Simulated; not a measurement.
# AlN (triplet): inputs that go wrong at distance Al1–N2 = 5.965 Å

2 inputs are run for AlN (triplet) as typed; the log has to tell whether the result can be used and what must change.

Computed with an electronic-structure code, Gaussian basis. Level: the settings change from run to run.

19 further runs of the same task are left out: 2 for a known fault of the program, 11 that didn't finish, 6 set aside as unsound or not needed.

### Step 1. The system

The geometry derives from a PBE0/def2-TZVP stationary point (not a proven minimum). One bond is set to the value named and the two fragments are kept rigid.

2 atoms, charge 0, spin multiplicity 3.

Atoms are counted from 1 here; the program's logs count them from 0.

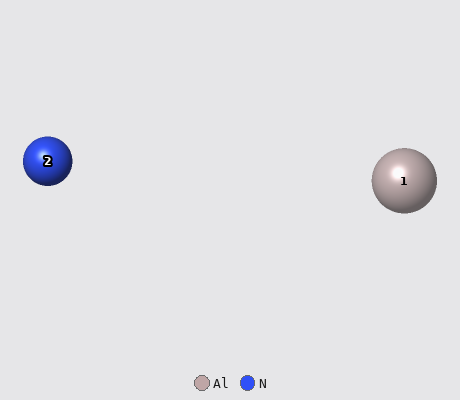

The structure; aluminium light grey, nitrogen blue; atoms are numbered from 1 in the order of the file.

Geometry (Å):

```
Al    0.0000    0.0000    0.0000
N     0.0000    0.0000    5.9650
```

### Step 2. Try 1

File in.yaml:

```yaml
crystal:
  periodic: [false, false, false]
  atoms:
    - {symbol: Al, position_ang: [0.000000, 0.000000, 0.000000]}
    - {symbol: N, position_ang: [0.000000, 0.000000, 5.965000]}
basis:
  gaussian: {orbitals: 6-31G}
magnetization: {spin_polarized: false, initial_magnetization: 2}
correlation: {method: fic_mrcisd_q, electrons: outside_noble_gas, active_space: {window: {electrons: 2, orbitals: 3}, states: [{multiplicity: 3, weights: [1, 0.5, 1]}]}}
```

The run is started by

```console
dft run in.yaml --threads 1 --pin off --events-out ev --progress --plain --max-ram 2393MiB
```

The program printed:

```text
Functional definition: HF
  name "HF"
  cite "Fock, Z. Phys. 61, 126 (1930) doi:10.1007/BF01340294"
  parent pbe
  exchange = exact_x
  correlation = 0
425 factors; integrals over basis functions are off by at most 3.3e-8 eV
mean field evaluation 1: about -8053.8440 eV, gradient 1.8e1 eV
mean field evaluation 2: about -8053.8440 eV, gradient 1.8e1 eV
mean field evaluation 4: about -8053.7184 eV, gradient 1.8e1 eV
mean field evaluation 8: about -8055.6723 eV, gradient 2.0e-1 eV
mean field evaluation 16: about -8055.6731 eV, gradient 7.0e-7 eV
mean field evaluation 32: about -8055.8285 eV, gradient 1.9e0 eV
mean field evaluation 64: about -8057.1880 eV, gradient 1.8e-4 eV
mean field evaluation 96: about -8057.1930 eV, gradient 1.2e-2 eV
mean field evaluation 128: about -8057.1926 eV, gradient 1.6e-2 eV
mean field evaluation 160: about -8057.1926 eV, gradient 4.0e-3 eV
mean field evaluation 192: about -8057.1912 eV, gradient 1.4e-2 eV
mean field evaluation 224: about -8057.1803 eV, gradient 4.9e-2 eV
mean field evaluation 256: about -8057.1914 eV, gradient 1.6e-4 eV
mean field evaluation 288: about -8057.1933 eV, gradient 1.7e-2 eV
mean field evaluation 320: about -8057.1959 eV, gradient 3.2e-2 eV
mean field evaluation 352: about -8057.1946 eV, gradient 3.3e-3 eV
mean field evaluation 384: about -8057.1955 eV, gradient 3.0e-1 eV
mean field evaluation 416: about -8057.1914 eV, gradient 4.1e-6 eV
mean field evaluation 448: about -8057.1929 eV, gradient 3.4e-1 eV
mean field evaluation 480: about -8057.1765 eV, gradient 3.6e-1 eV
mean field evaluation 512: about -8057.1854 eV, gradient 1.9e-6 eV
mean field evaluation 544: about -8057.1854 eV, gradient 4.1e-6 eV
mean field -8057.19493637 eV, -296.0964525488 hartree, gradient 1.5e-6 eV, S^2 2.000000; 28 other end points of the search recorded, 0 dependent functions left out
[... 1 line left out ...]
state -8056.88355149 eV, -296.0850093656 hartree
state -8056.74632066 eV, -296.0799662254 hartree
state -8054.20373390 eV, -295.9865278855 hartree
contracted CI cycle   1: correlation 0.00000000 eV, 0.0000000000 hartree, residual 1.09e1 eV
contracted CI cycle   2: correlation -2.34852673 eV, -0.0863067654 hartree, residual 2.69e0 eV
contracted CI cycle   3: correlation -2.54080491 eV, -0.0933728582 hartree, residual 7.73e-1 eV
contracted CI cycle   4: correlation -2.56189875 eV, -0.0941480425 hartree, residual 4.46e-1 eV
contracted CI cycle   5: correlation -2.57484686 eV, -0.0946238769 hartree, residual 5.98e-1 eV
contracted CI cycle   6: correlation -2.60275611 eV, -0.0956495228 hartree, residual 6.34e-1 eV
contracted CI cycle   7: correlation -2.61740544 eV, -0.0961878758 hartree, residual 3.34e-1 eV
contracted CI cycle   8: correlation -2.62018374 eV, -0.0962899764 hartree, residual 8.26e-2 eV
contracted CI cycle   9: correlation -2.62035604 eV, -0.0962963085 hartree, residual 2.76e-2 eV
contracted CI cycle  10: correlation -2.62037339 eV, -0.0962969461 hartree, residual 7.15e-3 eV
contracted CI cycle  11: correlation -2.62037535 eV, -0.0962970180 hartree, residual 4.95e-3 eV
contracted CI cycle  12: correlation -2.62037787 eV, -0.0962971107 hartree, residual 8.25e-3 eV
contracted CI cycle  13: correlation -2.62038471 eV, -0.0962973620 hartree, residual 1.19e-2 eV
contracted CI cycle  14: correlation -2.62040327 eV, -0.0962980439 hartree, residual 3.07e-2 eV
contracted CI cycle  15: correlation -2.62036265 eV, -0.0962965512 hartree, residual 1.81e-2 eV
contracted CI cycle  16: correlation -2.62037032 eV, -0.0962968330 hartree, residual 6.74e-3 eV
contracted CI cycle  17: correlation -2.62037232 eV, -0.0962969066 hartree, residual 5.75e-3 eV
contracted CI cycle  18: correlation -2.62037366 eV, -0.0962969559 hartree, residual 2.47e-3 eV
contracted CI cycle  19: correlation -2.62037384 eV, -0.0962969624 hartree, residual 1.24e-3 eV
contracted CI cycle  20: correlation -2.62037389 eV, -0.0962969642 hartree, residual 5.63e-4 eV
contracted CI cycle  21: correlation -2.62037390 eV, -0.0962969646 hartree, residual 2.76e-4 eV
[... 272 lines left out ...]
contracted CI cycle 253: correlation -3.07006185 eV, -0.1128226921 hartree, residual 1.60e0 eV
contracted CI cycle 254: correlation -3.07006901 eV, -0.1128229552 hartree, residual 1.61e0 eV
contracted CI cycle 255: correlation -3.07008585 eV, -0.1128235740 hartree, residual 1.61e0 eV
contracted CI cycle 256: correlation -3.07034621 eV, -0.1128331422 hartree, residual 1.79e0 eV
contracted CI cycle 257: correlation -3.06994430 eV, -0.1128183721 hartree, residual 1.56e0 eV
contracted CI cycle 258: correlation -3.06997535 eV, -0.1128195134 hartree, residual 1.57e0 eV
contracted CI cycle 259: correlation -3.06998240 eV, -0.1128197725 hartree, residual 1.57e0 eV
contracted CI cycle 260: correlation -3.06998795 eV, -0.1128199763 hartree, residual 1.57e0 eV
contracted CI cycle 261: correlation -3.07000505 eV, -0.1128206046 hartree, residual 1.58e0 eV
contracted CI cycle 262: correlation -3.07018523 eV, -0.1128272263 hartree, residual 1.67e0 eV
contracted CI cycle 263: correlation -3.06971812 eV, -0.1128100600 hartree, residual 1.53e0 eV
contracted CI cycle 264: correlation -3.06979713 eV, -0.1128129639 hartree, residual 1.53e0 eV
contracted CI cycle 265: correlation -3.06980393 eV, -0.1128132137 hartree, residual 1.53e0 eV
contracted CI cycle 266: correlation -3.06980396 eV, -0.1128132149 hartree, residual 1.53e0 eV
contracted CI cycle 267: correlation -3.06980800 eV, -0.1128133633 hartree, residual 1.53e0 eV
contracted CI cycle 268: correlation -3.06982581 eV, -0.1128140176 hartree, residual 1.54e0 eV
contracted CI cycle 269: correlation -3.06989792 eV, -0.1128166676 hartree, residual 1.55e0 eV
contracted CI cycle 270: correlation -3.06862601 eV, -0.1127699259 hartree, residual 2.67e0 eV
contracted CI cycle 271: correlation -3.06956679 eV, -0.1128044988 hartree, residual 1.58e0 eV
contracted CI cycle 272: correlation -3.06959762 eV, -0.1128056318 hartree, residual 1.60e0 eV
contracted CI cycle 273: correlation -3.06959762 eV, -0.1128056318 hartree, residual 1.60e0 eV
contracted CI cycle 274: correlation -3.06959825 eV, -0.1128056549 hartree, residual 1.60e0 eV
contracted CI cycle 275: correlation -3.06959832 eV, -0.1128056577 hartree, residual 1.60e0 eV
contracted CI cycle 276: correlation -3.06959885 eV, -0.1128056770 hartree, residual 1.60e0 eV
contracted CI cycle 277: correlation -3.06959909 eV, -0.1128056859 hartree, residual 1.59e0 eV
contracted CI cycle 278: correlation -3.06959943 eV, -0.1128056982 hartree, residual 1.59e0 eV
contracted CI cycle 279: correlation -3.06959986 eV, -0.1128057141 hartree, residual 1.59e0 eV
contracted CI cycle 280: correlation -3.06960000 eV, -0.1128057194 hartree, residual 1.59e0 eV
contracted CI cycle 281: correlation -3.06960057 eV, -0.1128057403 hartree, residual 1.59e0 eV
contracted CI cycle 282: correlation -3.06960059 eV, -0.1128057412 hartree, residual 1.59e0 eV
contracted CI cycle 283: correlation -3.06960117 eV, -0.1128057625 hartree, residual 1.58e0 eV
contracted CI cycle 284: correlation -3.06960118 eV, -0.1128057626 hartree, residual 1.58e0 eV
contracted CI cycle 285: correlation -3.06960187 eV, -0.1128057879 hartree, residual 1.58e0 eV
contracted CI cycle 286: correlation -3.06960197 eV, -0.1128057917 hartree, residual 1.58e0 eV
contracted CI cycle 287: correlation -3.06960251 eV, -0.1128058117 hartree, residual 1.58e0 eV
contracted CI cycle 288: correlation -3.06960282 eV, -0.1128058230 hartree, residual 1.58e0 eV
contracted CI cycle 289: correlation -3.06960313 eV, -0.1128058344 hartree, residual 1.58e0 eV
contracted CI cycle 290: correlation -3.06960365 eV, -0.1128058536 hartree, residual 1.57e0 eV
contracted CI cycle 291: correlation -3.06960375 eV, -0.1128058572 hartree, residual 1.57e0 eV
contracted CI cycle 292: correlation -3.06960439 eV, -0.1128058807 hartree, residual 1.57e0 eV
contracted CI cycle 293: correlation -3.06960439 eV, -0.1128058808 hartree, residual 1.57e0 eV
contracted CI cycle 294: correlation -3.06960489 eV, -0.1128058992 hartree, residual 1.57e0 eV
contracted CI cycle 295: correlation -3.06960492 eV, -0.1128059000 hartree, residual 1.57e0 eV
contracted CI cycle 296: correlation -3.06960538 eV, -0.1128059172 hartree, residual 1.57e0 eV
contracted CI cycle 297: correlation -3.06960551 eV, -0.1128059217 hartree, residual 1.57e0 eV
contracted CI cycle 298: correlation -3.06960585 eV, -0.1128059342 hartree, residual 1.57e0 eV
contracted CI cycle 299: correlation -3.06960612 eV, -0.1128059442 hartree, residual 1.57e0 eV
contracted CI cycle 300: correlation -3.06960630 eV, -0.1128059508 hartree, residual 1.56e0 eV
state -8054.20373390 eV, -295.9865278855 hartree; corrected -8057.71536175 eV, -296.1155778285 hartree
WARN: the results are in doubt because the states' residual is 1.6e0 eV, above 1.4e-3 eV
Total energy: -8058.99627348 eV, -296.1626504667 hartree
In doubt: the states' residual is 1.6e0 eV, above 1.4e-3 eV
```

Wall time 4.3 s (1 thread of Arm Neoverse V1, shared host).

Diagnosis: The run did not converge.

### Step 3. Try 2

File in.yaml:

```yaml
crystal:
  periodic: [false, false, false]
  atoms:
    - {symbol: Al, position_ang: [0.000000, 0.000000, 0.000000]}
    - {symbol: N, position_ang: [0.000000, 0.000000, 5.965000]}
basis:
  gaussian: {orbitals: 6-31G}
correlation: {method: fic_mrcisd_q, electrons: outside_noble_gas, active_space: {window: {electrons: 4, orbitals: 4}}}
scf: {lower_state_search: off}
magnetization: {spin_polarized: true, initial_magnetization: 2}
```

Launched as before.

The program printed:

```text
Error: invalid value for `correlation.active_space`: it starts from restricted Hartree–Fock orbitals; set hamiltonian.xc: hf without magnetization.spin_polarized
```

It took 0.03 s on 1 thread of Arm Neoverse V1, shared host.

Diagnosis: The run was refused. An active space is asked on unrestricted orbitals. Cure: drop spin_polarized: true.

### Step 4. How the runs ended

| try | level | ended | cause | time |
| --- | --- | --- | --- | --- |
| 1 | MRCISD+Q(2,3)/6-31G | not converged | see the log | 4.3 s |
| 2 | MRCISD+Q(4,4)/6-31G | refused | an active space is asked on unrestricted orbitals | 0.03 s |

1 not converged, 1 refused.
